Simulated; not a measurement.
# H₄SSeSi: a spread of methods and bases

Aim: run H₄SSeSi under a spread of inputs, and see what each costs and gives.

Program: an electronic-structure code, Gaussian basis. Level of theory: the settings change from run to run. These are calculated values, not measurements.

## Step 1: The molecule

An earlier PBE0-D4 in a triple-zeta def2 set relaxation fixed the geometry.

SMILES `S[SiH2][SeH]`, 7 atoms, charge 0, spin multiplicity 1.

Atoms are counted from 1 here; the program's logs count them from 0.

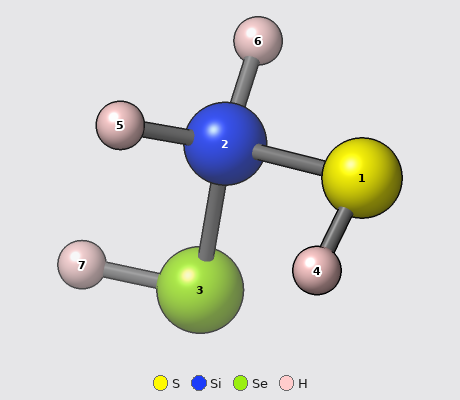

The geometry (sulfur yellow, silicon blue, selenium green, hydrogen pink); atoms are numbered from 1 in the order of the file.

## Step 2: B2GP-PLYP/x2c-TZVPPall

in.yaml

```yaml
crystal:
  periodic: [false, false, false]
  atoms:
    - {symbol: S, position_ang: [-2.020096, 0.111597, -0.527617]}
    - {symbol: Si, position_ang: [-0.098678, 0.366780, 0.350742]}
    - {symbol: Se, position_ang: [1.054101, -1.593248, 0.187089]}
    - {symbol: H, position_ang: [-1.537079, -0.224272, -1.736418]}
    - {symbol: H, position_ang: [0.704156, 1.429370, -0.302978]}
    - {symbol: H, position_ang: [-0.394075, 0.748054, 1.752337]}
    - {symbol: H, position_ang: [2.352971, -0.906281, 0.231044]}
basis:
  gaussian: {orbitals: x2c-TZVPPall}
hamiltonian: {xc: {name: B2GP-PLYP}}
output: {forces: true}
```

Started as:

```
$ dft run in.yaml --threads 2 --pin off --events-out ev --progress --plain --max-ram 4352MiB
```

What it wrote:

```text
Functional definition: B2GP-PLYP
  name "B2GP-PLYP"
  cite "Karton, Tarnopolsky, Lamère, Schatz & Martin, J. Phys. Chem. A 112, 12868 (2008) doi:10.1021/jp801805p"
  cite "Becke, Phys. Rev. A 38, 3098 (1988) doi:10.1103/PhysRevA.38.3098"
  cite "Lee, Yang & Parr, Phys. Rev. B 37, 785 (1988) doi:10.1103/PhysRevB.37.785"
  parameter a = 0.65
  parameter c = 0.36
  exchange = (1 - a)*b88_x + a*exact_x
  correlation = (1 - c)*lyp_c + c*(mp2_os + mp2_ss)
1122 factors; integrals over basis functions are off by at most 1.0e-3 eV
mean field evaluation 1: about -84915.3700 eV, gradient 1.3e1 eV
mean field evaluation 2: about -84915.5751 eV, gradient 1.3e1 eV
mean field evaluation 4: about -84916.2245 eV, gradient 2.0e0 eV
mean field evaluation 8: about -84916.2370 eV, gradient 1.4e-1 eV
mean field evaluation 16: about -84916.2371 eV, gradient 7.3e-5 eV
mean field -84916.23705065 eV, -3120.6141533185 hartree, gradient 5.1e-6 eV, S^2 0.000000; 0 other end points of the search recorded, 0 dependent functions left out
19 core orbitals not correlated: weight in the atoms' cores, before any rotation towards them, 1.000 or more for the frozen orbitals, at most 0.000 for the correlated occupied ones
reference -84916.23717154 eV, -3120.6141577613 hartree; 15, 15 occupied and 154, 154 virtual orbitals, 1122 factors
second order -18.35577817 eV of doubles, -0.00000000 eV of singles
the calculation of the forces begins
Total energy: -84922.84525168 eV, -3120.8570002273 hartree
Relativity: scalar
Atom 0 at    -2.020096     0.111597    -0.527617 Å, force     0.029275    -0.051322    -0.193776 eV/Å
Atom 1 at    -0.098678     0.366780     0.350742 Å, force     0.140351     0.181923     0.114727 eV/Å
Atom 2 at     1.054101    -1.593248     0.187089 Å, force     0.178273     0.131820     0.008960 eV/Å
Atom 3 at    -1.537079    -0.224272    -1.736418 Å, force    -0.076293     0.047104     0.170943 eV/Å
Atom 4 at     0.704156     1.429370    -0.302978 Å, force    -0.123822    -0.155528     0.103667 eV/Å
Atom 5 at    -0.394075     0.748054     1.752337 Å, force     0.050698    -0.053960    -0.204411 eV/Å
Atom 6 at     2.352971    -0.906281     0.231044 Å, force    -0.198481    -0.100036    -0.000110 eV/Å
Dipole moment:     0.182426     0.129238    -0.089980 e Å
```

It took 15 s on 2 threads of Arm Neoverse V1, shared host; peak memory 0.59 GiB.

Largest force 0.257 eV/Å, dipole 1.16 D.

## Step 3: B97/def2-SVPD

Options: unrestricted orbitals, a grid of angular degree 23.

in.yaml, as its differences from that of step 2:

```diff
@@ -11,4 +11,4 @@
 basis:
-  gaussian: {orbitals: x2c-TZVPPall}
-hamiltonian: {xc: {name: B2GP-PLYP}}
-output: {forces: true}
+  gaussian: {orbitals: def2-SVPD, final_grid: {core_spheres: 8, valence_spheres: 7, degree: 23}}
+magnetization: {spin_polarized: true, initial_magnetization: 0}
+hamiltonian: {xc: {name: B97}}
```

Same command.

What it wrote:

```text
Functional definition: B97
  name "B97"
  cite "Becke, J. Chem. Phys. 107, 8554 (1997) doi:10.1063/1.475007"
  parameter cx = 0.1943
  parameter cx0 = 0.8094
  parameter cx1 = 0.5073
  parameter cx2 = 0.7481
  parameter css0 = 0.1737
  parameter css1 = 2.3487
  parameter css2 = -2.4868
  parameter cos0 = 0.9454
  parameter cos1 = 0.7471
  parameter cos2 = -4.5961
  exchange = spin_sum(e_x_unif_s*poly(b97_u_x, cx0, cx1, cx2)) + cx*exact_x
  correlation = spin_sum(e_c_pw_same_spin*poly(b97_u_same, css0, css1, css2))
      + integral(e_c_pw_opposite_spin*poly(b97_u_opposite, cos0, cos1, cos2))
1184 factors; integrals over basis functions are off by at most 1.1e-3 eV
mean field evaluation 1: about -84109.3639 eV, gradient 1.0e1 eV
mean field evaluation 2: about -84109.5839 eV, gradient 8.4e0 eV
mean field evaluation 4: about -84109.9758 eV, gradient 3.9e-1 eV
mean field evaluation 8: about -84109.9833 eV, gradient 3.1e-2 eV
mean field -84109.98327692 eV, -3090.9848736325 hartree, gradient 8.7e-5 eV, S^2 0.000000; 0 other end points of the search recorded, 0 dependent functions left out
reference -84109.98331752 eV, -3090.9848751244 hartree; 34, 34 occupied and 90, 90 virtual orbitals, 1184 factors
Total energy: -84109.98331752 eV, -3090.9848751244 hartree
```

Run time: 3.8 s. Hardware: 2 threads of Arm Neoverse V1, shared host; peak memory 0.38 GiB.

⟨S²⟩ 0.000.

## Step 4: SVWN5/STO-3G

in.yaml, as its differences from that of step 3:

```diff
@@ -11,4 +11,4 @@
 basis:
-  gaussian: {orbitals: def2-SVPD, final_grid: {core_spheres: 8, valence_spheres: 7, degree: 23}}
-magnetization: {spin_polarized: true, initial_magnetization: 0}
-hamiltonian: {xc: {name: B97}}
+  gaussian: {orbitals: STO-3G}
+hamiltonian: {xc: {name: SVWN5}}
+output: {forces: true}
```

The command is unchanged.

What it wrote:

```text
Functional definition: SVWN5
  name "SVWN5"
  cite "Dirac, Proc. Camb. Phil. Soc. 26, 376 (1930) doi:10.1017/S0305004100016108"
  cite "Slater, Phys. Rev. 81, 385 (1951) doi:10.1103/PhysRev.81.385"
  cite "Vosko, Wilk & Nusair, Can. J. Phys. 58, 1200 (1980) doi:10.1139/p80-159"
  exchange = slater_x
  correlation = vwn5_c
425 factors; integrals over basis functions are off by at most 4.7e-5 eV
mean field evaluation 1: about -83019.3839 eV, gradient 2.1e1 eV
mean field evaluation 2: about -83017.9684 eV, gradient 2.8e1 eV
mean field evaluation 4: about -83021.1345 eV, gradient 6.7e-1 eV
mean field evaluation 8: about -83021.1106 eV, gradient 7.4e-3 eV
mean field -83021.11059113 eV, -3050.9695404941 hartree, gradient 8.2e-6 eV, S^2 0.000000; 0 other end points of the search recorded, 0 dependent functions left out
the calculation of the forces begins
reference -83021.11060994 eV, -3050.9695411855 hartree; 34, 34 occupied and 6, 6 virtual orbitals, 425 factors
Total energy: -83021.11060994 eV, -3050.9695411855 hartree
Atom 0 at    -2.020096     0.111597    -0.527617 Å, force     0.040524     0.313673     0.713859 eV/Å
Atom 1 at    -0.098678     0.366780     0.350742 Å, force    -0.435058     0.219544     0.069992 eV/Å
Atom 2 at     1.054101    -1.593248     0.187089 Å, force     0.224103     0.281131     0.107925 eV/Å
Atom 3 at    -1.537079    -0.224272    -1.736418 Å, force     0.274743    -0.135395    -0.567163 eV/Å
Atom 4 at     0.704156     1.429370    -0.302978 Å, force    -0.274436    -0.437581     0.311961 eV/Å
Atom 5 at    -0.394075     0.748054     1.752337 Å, force     0.289886    -0.140633    -0.617370 eV/Å
Atom 6 at     2.352971    -0.906281     0.231044 Å, force    -0.119762    -0.100739    -0.019204 eV/Å
Dipole moment:     0.211052     0.375463    -0.087645 e Å
```

Run time: 0.55 s. Hardware: 2 threads of Arm Neoverse V1, shared host.

Largest force 0.781 eV/Å, dipole 2.11 D.

## Step 5: B3LYP/x2c-TZVPPall

Options: charge -1, multiplicity 2, D3(BJ) dispersion.

in.yaml, as its differences from that of step 4:

```diff
@@ -11,4 +11,6 @@
 basis:
-  gaussian: {orbitals: STO-3G}
-hamiltonian: {xc: {name: SVWN5}}
+  gaussian: {orbitals: x2c-TZVPPall}
+total_charge: -1
+magnetization: {spin_polarized: true, initial_magnetization: 1}
+hamiltonian: {xc: {name: B3LYP}, dispersion: d3bj}
 output: {forces: true}
```

Launched as before.

What it wrote:

```text
Functional definition: B3LYP
  name "B3LYP"
  cite "Stephens, Devlin, Chabalowski & Frisch, J. Phys. Chem. 98, 11623 (1994) doi:10.1021/j100096a001"
  cite "Becke, Phys. Rev. A 38, 3098 (1988) doi:10.1103/PhysRevA.38.3098"
  cite "Lee, Yang & Parr, Phys. Rev. B 37, 785 (1988) doi:10.1103/PhysRevB.37.785"
  cite "Vosko, Wilk & Nusair, Can. J. Phys. 58, 1200 (1980) doi:10.1139/p80-159"
  parameter a0 = 0.2
  parameter ax = 0.72
  parameter ac = 0.81
  exchange = (1 - a0 - ax)*slater_x + ax*b88_x + a0*exact_x
  correlation = (1 - ac)*vwn_rpa_c + ac*lyp_c
1253 factors; their error is unknown
mean field evaluation 1: about -84947.2110 eV, gradient 1.3e1 eV
mean field evaluation 2: about -84947.2884 eV, gradient 1.1e1 eV
mean field evaluation 4: about -84947.8496 eV, gradient 1.1e0 eV
mean field evaluation 8: about -84948.1074 eV, gradient 4.2e-2 eV
mean field evaluation 16: about -84948.1076 eV, gradient 2.4e-3 eV
mean field evaluation 32: about -84947.4872 eV, gradient 3.8e0 eV
mean field -84948.10758981 eV, -3121.7853740300 hartree, gradient 8.4e-6 eV, S^2 0.752245; 9 other end points of the search recorded, 0 dependent functions left out
the calculation of the forces begins
reference -84948.10786697 eV, -3121.7853842155 hartree; 35, 34 occupied and 153, 154 virtual orbitals, 1253 factors
Total energy: -84948.47043944 eV, -3121.7987085082 hartree
Relativity: scalar
Atom 0 at    -2.020096     0.111597    -0.527617 Å, force    -0.585417     0.491884     1.182481 eV/Å
Atom 1 at    -0.098678     0.366780     0.350742 Å, force    -0.175087     0.414392     0.398161 eV/Å
Atom 2 at     1.054101    -1.593248     0.187089 Å, force    -0.699838    -2.378416    -0.156774 eV/Å
Atom 3 at    -1.537079    -0.224272    -1.736418 Å, force     0.494740    -0.432396    -1.250105 eV/Å
Atom 4 at     0.704156     1.429370    -0.302978 Å, force     0.120253     0.764977    -0.304180 eV/Å
Atom 5 at    -0.394075     0.748054     1.752337 Å, force    -0.160753     0.119645     0.090691 eV/Å
Atom 6 at     2.352971    -0.906281     0.231044 Å, force     1.006101     1.019914     0.039726 eV/Å
Dipole moment:     0.179737    -0.240661     0.052672 e Å
```

Wall time 26 s (2 threads of Arm Neoverse V1, shared host); peak memory 0.91 GiB.

Largest force 2.484 eV/Å, ⟨S²⟩ 0.752.

## Step 6: CAM-B3LYP/aug-cc-pVTZ

Options: the search for lower states set to light.

in.yaml, as its differences from that of step 5:

```diff
@@ -11,6 +11,5 @@
 basis:
-  gaussian: {orbitals: x2c-TZVPPall}
-total_charge: -1
-magnetization: {spin_polarized: true, initial_magnetization: 1}
-hamiltonian: {xc: {name: B3LYP}, dispersion: d3bj}
+  gaussian: {orbitals: aug-cc-pVTZ}
+hamiltonian: {xc: {name: CAM-B3LYP}}
+scf: {lower_state_search: light}
 output: {forces: true}
```

The command is unchanged.

What it wrote:

```text
Functional definition: CAM-B3LYP
  name "CAM-B3LYP"
  cite "Yanai, Tew & Handy, Chem. Phys. Lett. 393, 51 (2004) doi:10.1016/j.cplett.2004.06.011"
  cite "Iikura, Tsuneda, Yanai & Hirao, J. Chem. Phys. 115, 3540 (2001) doi:10.1063/1.1383587"
  cite "Becke, Phys. Rev. A 38, 3098 (1988) doi:10.1103/PhysRevA.38.3098"
  cite "Lee, Yang & Parr, Phys. Rev. B 37, 785 (1988) doi:10.1103/PhysRevB.37.785"
  cite "Vosko, Wilk & Nusair, Can. J. Phys. 58, 1200 (1980) doi:10.1139/p80-159"
  parameter alpha = 0.19
  parameter beta = 0.46
  parameter omega = 0.33/bohr
  parameter ac = 0.81
  # Exact exchange under (alpha + beta erf(omega r))/r, Becke's under what is left of 1/r.
  exchange = (1 - alpha - beta)*b88_x + beta*b88_x_sr(omega) + alpha*exact_x + beta*exact_x_lr(omega)
  correlation = (1 - ac)*vwn5_c + ac*lyp_c
1422 factors; their error is unknown
455 factors; integrals over basis functions are off by at most 2.8e-5 eV
mean field evaluation 1: about -84134.1400 eV, gradient 1.4e1 eV
mean field evaluation 2: about -84134.5753 eV, gradient 8.6e0 eV
mean field evaluation 4: about -84134.7476 eV, gradient 3.6e-1 eV
mean field evaluation 8: about -84134.7487 eV, gradient 3.3e-2 eV
mean field evaluation 16: about -84135.0256 eV, gradient 3.9e-5 eV
mean field -84135.02562041 eV, -3091.9051627816 hartree, gradient 1.3e-5 eV, S^2 0.000000; 0 other end points of the search recorded, 0 dependent functions left out
the calculation of the forces begins
reference -84135.02576484 eV, -3091.9051680891 hartree; 34, 34 occupied and 217, 217 virtual orbitals, 1422 factors
Total energy: -84135.02576484 eV, -3091.9051680891 hartree
Atom 0 at    -2.020096     0.111597    -0.527617 Å, force    -0.079946    -0.018579    -0.133341 eV/Å
Atom 1 at    -0.098678     0.366780     0.350742 Å, force     0.098297     0.191058     0.159185 eV/Å
Atom 2 at     1.054101    -1.593248     0.187089 Å, force     0.138789    -0.002408     0.006380 eV/Å
Atom 3 at    -1.537079    -0.224272    -1.736418 Å, force    -0.066821     0.006669     0.019808 eV/Å
Atom 4 at     0.704156     1.429370    -0.302978 Å, force    -0.069369    -0.080691     0.043071 eV/Å
Atom 5 at    -0.394075     0.748054     1.752337 Å, force     0.040102    -0.030614    -0.094411 eV/Å
Atom 6 at     2.352971    -0.906281     0.231044 Å, force    -0.061052    -0.065435    -0.000693 eV/Å
Dipole moment:     0.202232     0.148228    -0.076952 e Å
```

It took 14 s on 2 threads of Arm Neoverse V1, shared host; peak memory 1.1 GiB.

Largest force 0.267 eV/Å, dipole 1.26 D.

(Part 1 of 2 ends here.)
